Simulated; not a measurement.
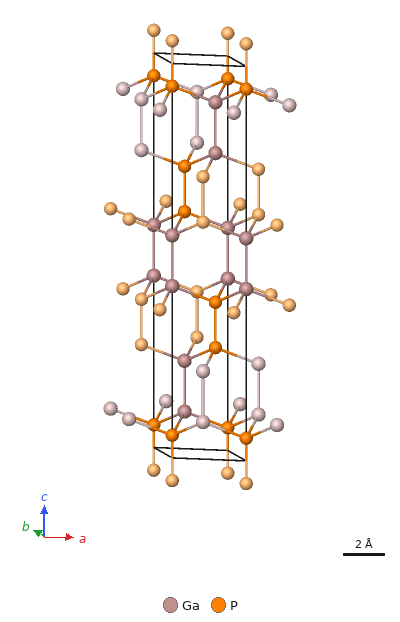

*The structure as given in the input (ball-and-stick view of the cell 3 times as large as that of the calculation, set on its symmetry axes, seen slightly off an axis; neighbours outside the cell are drawn fainter).*

Near neighbours in the crystal (not all of them lie inside the picture): Ga has 1 Ga at 2.55 Å and 3 P at 2.38 Å; P has 3 Ga at 2.38 Å and 1 P at 2.28 Å.

**GaP: single-point calculation**

- system: GaP (R-3m, 4 atoms in the cell)
- method: DFT, PBE, plane waves, PAW, PAW set soft_1, no spin polarisation

The structure derives from a Materials Project entry. Some settings of this run were made unusual or wrong on purpose.

## What the program printed
```
Warning: basis.ecutwfc = 80 eV is below the records' recommended 420 eV, and the density's cutoff is lower with it unless basis.ecutrho_ratio is high enough to keep the records' density cutoff: compare with a run at a higher cutoff
basis.fft_grid_basis auto: the FFT boxes are laid along the combinations [[1, 0, -1], [0, 1, -1], [0, 0, 1]] of the cell's own vectors, 3.833, 3.833 and 6.971 Å long. The dense box has 15×15×24 points. Along the cell's own vectors, as sized, it would have 24×24×24, 2.56 times as many. Of the 12 symmetry operations that the crystal satisfies within crystal.symmetry.tolerance (time reversal apart; of a slab, those that keep its plane) the dense box along the cell's own vectors carries 12, and the one as laid loses 8 of those. basis.fft_grid_basis: typed keeps the cell's own vectors: state it where this run's energies or levels are differenced outside the engine with another run's, or held beside a run that keeps those vectors.
Engine: dft, x86_64-unknown-linux-gnu
Pseudopotentials: kind: paw
Pseudopotential: Ga, paw, valence charge 13, recommended cutoff 420 eV (normal), [file]
Pseudopotential: P, paw, valence charge 5, recommended cutoff 420 eV (normal), [file]
Functional definition: PBE
  parameter kappa = 0.804
  parameter beta = 0.06672455060314922
  exchange = pbe_x(kappa = kappa, mu = beta*pi^2/3)
  correlation = pbe_c(beta = beta)
Crystal: 4 atoms, lattice volume = 84.109 Å³
Basis set: ecut = 80 eV, 141 PW (Γ), FFT grids on a1−a3, a2−a3, a3, exchange–correlation on 30×30×48 points (8 copies of the dense FFT grid, shifted against one another)
Bands: 22, of which v1, the nominal top of the filled ones, is band 18 counted from 1 (17 counted from 0)
Symmetry: 12 space group operations
Space group: R-3m (ITA 166), of the structure as read, at distance tolerance 4.4e-5 Å
k-points: 85 of 729
Non-local potential: Ga, projectors of the file, l = 0: 2, l = 1: 2, l = 2: 3, l = 3: 1
Non-local potential: P, projectors of the file, l = 0: 2, l = 1: 2, l = 2: 1
PAW form: soft (Blöchl's): semilocal exchange-correlation on the pseudo side does not see the compensation charge
PAW one-centre angular grid: Ga, 590 points (default); XC on 64 Gauss nodes
PAW one-centre angular grid: P, 110 points (default); XC on 64 Gauss nodes
Initial density: superposition of atomic densities (chi_scale 0.1, normalization cell, long waves kept (reshape's long-wave potential 0.11 eV rms))
Initial wavefunctions: pseudopotential atomic-orbital guess
Functional: x = pbe(κ = 0.804, μ = 0.2195149727645171), c = pbe(β = 0.06672455060314922)
SCF iter   1: F=—  HF=-8696.754005 eV  |F-HF|=—  |Δ(HF+E_count)|=         —  Δρ=1.48e0  dr2=1.13e3  ethr=3.10e-3  ⟨swp⟩=4.8  Hψ=7647  notcnv=0
preconditioner: auto → LDOS  [metal: Δε(μ)=0.018 eV  Ē_g=7.183 eV  σ=0.050 eV  W_gap=0.21  n_scr=22 (ndim 8)  ℏωp=24.3 eV  f_vac=0.231  D(μ)=4.57/eV (n_scr^D=36)  β→1.0]
SCF iter   2: F=—  HF=-8207.042861 eV  |F-HF|=—  |Δ(HF+E_count)|=    4.90e2  Δρ=4.53e-1  dr2=9.80e1  ethr=3.10e-3  ⟨swp⟩=8.7  Hψ=12398  notcnv=0  defer=12
SCF iter   3: F=—  HF=-8179.991086 eV  |F-HF|=—  |Δ(HF+E_count)|=    2.71e1  Δρ=7.76e-2  dr2=5.50e0  ethr=3.10e-3  ⟨swp⟩=7.5  Hψ=6745  notcnv=0  defer=28
SCF iter   4: F=—  HF=-8178.153053 eV  |F-HF|=—  |Δ(HF+E_count)|=    1.84e0  Δρ=2.97e-2  dr2=9.61e-1  ethr=3.10e-3  ⟨swp⟩=4.0  Hψ=4807  notcnv=0  defer=11
SCF iter   5: F=—  HF=-8177.953328 eV  |F-HF|=—  |Δ(HF+E_count)|=   2.00e-1  Δρ=5.26e-3  dr2=2.45e-2  ethr=2.67e-3  ⟨swp⟩=2.7  Hψ=3627  notcnv=0  defer=6
SCF iter   6: F=—  HF=-8177.946607 eV  |F-HF|=—  |Δ(HF+E_count)|=   6.72e-3  Δρ=7.41e-4  dr2=1.08e-3  ethr=6.79e-5  ⟨swp⟩=3.4  Hψ=3690  notcnv=0  defer=23
SCF iter   7: F=—  HF=-8177.946308 eV  |F-HF|=—  |Δ(HF+E_count)|=   2.99e-4  Δρ=1.13e-4  dr2=2.34e-5  ethr=3.00e-6  ⟨swp⟩=2.4  Hψ=2858  notcnv=0  defer=8
SCF iter   8: F=—  HF=-8177.953409 eV  |F-HF|=—  |Δ(HF+E_count)|=   7.10e-3  Δρ=1.01e-4  dr2=8.16e-6  ethr=6.49e-8  ⟨swp⟩=2.4  Hψ=3501  notcnv=0  defer=7
SCF iter   9: F=—  HF=-8177.953408 eV  |F-HF|=—  |Δ(HF+E_count)|=   1.22e-6  Δρ=6.71e-5  dr2=3.53e-6  ethr=2.27e-8  ⟨swp⟩=1.0  Hψ=1867  notcnv=0  defer=7
SCF iter  10: F=-8177.953407 eV  HF=-8177.953407 eV  |F-HF|=4.52e-9  |Δ(HF+E_count)|=   6.92e-7  Δρ=3.18e-6  dr2=1.03e-8  ethr=2.78e-10  ⟨swp⟩=8.3  Hψ=11702  notcnv=0
SCF 1 converged in 10 iterations: F = -8177.953407 eV  dr2 = 1.03e-8
  greatest PAW one-centre occupation: 1.198 electrons in one spin orbital (limit 2), on the Ga atom at site 1 (counted from 0), in its partial waves of l = 2
```

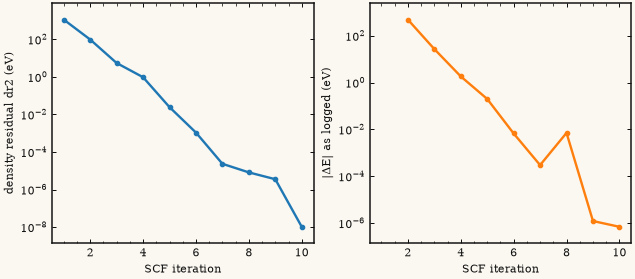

*Convergence of the self-consistent field: density residual dr2 and size of the energy change against the SCF iteration.*

The residual falls at every step.

```
SCF converged after 10 iterations
Free energy (F): -8177.953407 eV
Harris-Foulkes:  -8177.953407 eV  (|F-HF|=4.52e-9)
Internal energy: -8177.951889 eV  (E = F + TS)
E sigma→0 (E₀):  -8177.952648 eV
Entropy (-TS):   -0.001518 eV (-0.379 meV/atom)
Fermi energy:    1.935907 eV
--- Per-component energies (eV) ---
  E_band       = -302.591905
  E_kinetic    = 901.377160
  E_local      = -2449.616226  (includes V_loc(G=0)·N_el)
  E_nonlocal   = 29.762873
  E_hartree    = 1081.673720
  E_xc         = -430.014526
  E_vxc        = -430.863044  (∫ρ·V_xc dr)
  E_paw        = -4738.382599  (= ΣΔE_a)
  E_vpaw       = -503.406469  (= ΣTr[D̂ρ^β])
  E_aug_tail   = -13.191981  (compensation charges beyond the density's cutoff)
  E_ewald      = -2559.560310
  E_smearing   = -0.001518  (= −TS)
  E_closure    = -0.000000  (closes the sum)
  Σ components = -8177.953407   (vs F -8177.953407, Δ=0.00e0)
--- Forces (eV/Å), atoms counted from 1 ---
  atom   1  Ga     0.00000000     0.00000000     4.77057394
  atom   2  Ga     0.00000000    -0.00000000    -4.77057394
  atom   3  P      0.00000000     0.00000000    10.46357428
  atom   4  P     -0.00000000    -0.00000000   -10.46357428
  max |Σ_I F_I| component: 4.63e-17 eV/Å
--- Stress (GPa, compression-positive) ---
     -170.993066       0.000000      -0.000000
        0.000000    -170.993066       0.000000
        0.000000       0.000000    -180.798821
  P = ⅓ Tr σ = -174.2617 GPa (-1742.617 kbar)
--- Band table (eV; the first three rows and the last of 85) ---
  k-point 0: bands = ["-26.9858", "-26.9858", "-19.3819", "-14.1091", "-14.1091", "-12.3376", "-11.4292", "-11.2234", "-11.2234", "-6.4241", "-6.3508", "-6.3508", "-0.5351", "-0.2952", "-0.0691", "-0.0691", "0.8079", "0.8079", "3.5670", "3.8302", "4.0824", "4.9929"]
  k-point 1: bands = ["-22.9042", "-22.0446", "-17.9627", "-12.2559", "-11.6360", "-11.4043", "-11.2545", "-10.1424", "-8.7862", "-6.8827", "-6.8613", "-6.2875", "-1.1254", "-0.5284", "-0.0656", "0.0508", "0.8384", "1.3977", "3.8066", "4.4066", "4.9588", "5.3058"]
  k-point 2: bands = ["-18.7419", "-17.2550", "-12.0166", "-11.2519", "-9.9561", "-9.5496", "-8.0152", "-6.9774", "-6.3981", "-6.1603", "-2.9788", "-2.7001", "-1.9217", "-0.8455", "-0.0193", "0.3242", "0.9342", "2.2542", "3.9968", "4.6119", "5.3797", "5.7283"]
  k-point 84: bands = ["-23.0995", "-18.0228", "-17.8417", "-15.7851", "-12.0855", "-12.0045", "-11.5181", "-9.1474", "-6.6043", "-6.3281", "-5.9663", "-5.1627", "-2.2941", "-0.1819", "0.2885", "0.3280", "0.7076", "1.1536", "3.1116", "3.3078", "4.4334", "5.3597"]
```

This output came from the following input.

## Input file
```yaml
crystal:
  lattice:
    - [1.916557745, 1.10652513, 6.610079892]
    - [-1.916557745, 1.10652513, 6.610079892]
    - [0.0, -2.21305026, 6.610079892]
  atoms:
    - { symbol: Ga, position: [0.4355841032, 0.4355841032, 0.4355841032] }
    - { symbol: Ga, position: [0.5644158968, 0.5644158968, 0.5644158968] }
    - { symbol: P, position: [0.0575077006, 0.0575077006, 0.0575077006] }
    - { symbol: P, position: [0.9424922994, 0.9424922994, 0.9424922994] }
basis:
  ecutwfc: "80 eV"
kpoints:
  mp_grid: { grid: [9, 9, 9] }
hamiltonian:
  xc: pbe
  pseudopotentials: { kind: paw, paw: { folder: soft_1 } }
scf:
  occupations: { method: gaussian, width: 0.05 }
  max_iter: 60
output:
  forces: true
  eigenvalues: true
  stress: true
```

Launched with:
```bash
dft run input.yaml --threads 1 --pin off --max-ram 2048MiB --backend cpu --events-out ev --progress --plain --runs-dir out
```

## Outcome

| quantity | value |
| --- | --- |
| outcome | converged |
| space group (tolerance 0.01 Å) | R-3m (166) |
| electrons treated | 36 |
| free energy | −8177.9534 eV |
| Fermi energy | 1.936 eV |
| gap on the k-point mesh | none (metallic) |
| pressure | −174.26 GPa |
| largest force (length of the vector) | 10.464 eV/Å |
| hardware | 1 thread of Intel Xeon @ 2.50GHz (Skylake/Cascade Lake), 32 GiB of memory available, shared host |
| wall time | 2.9 s |
| peak memory | 0.33 GiB |

## Diagnosis

The input was spoiled on purpose: a cutoff far too low (`basis.ecutwfc`). The plane-wave basis is far from complete, so energies, forces and above all the stress are wrong. The run converged all the same; its numbers are those of the faulty input and shouldn't be used. Warnings of the run: the cutoff is below the recommended one.
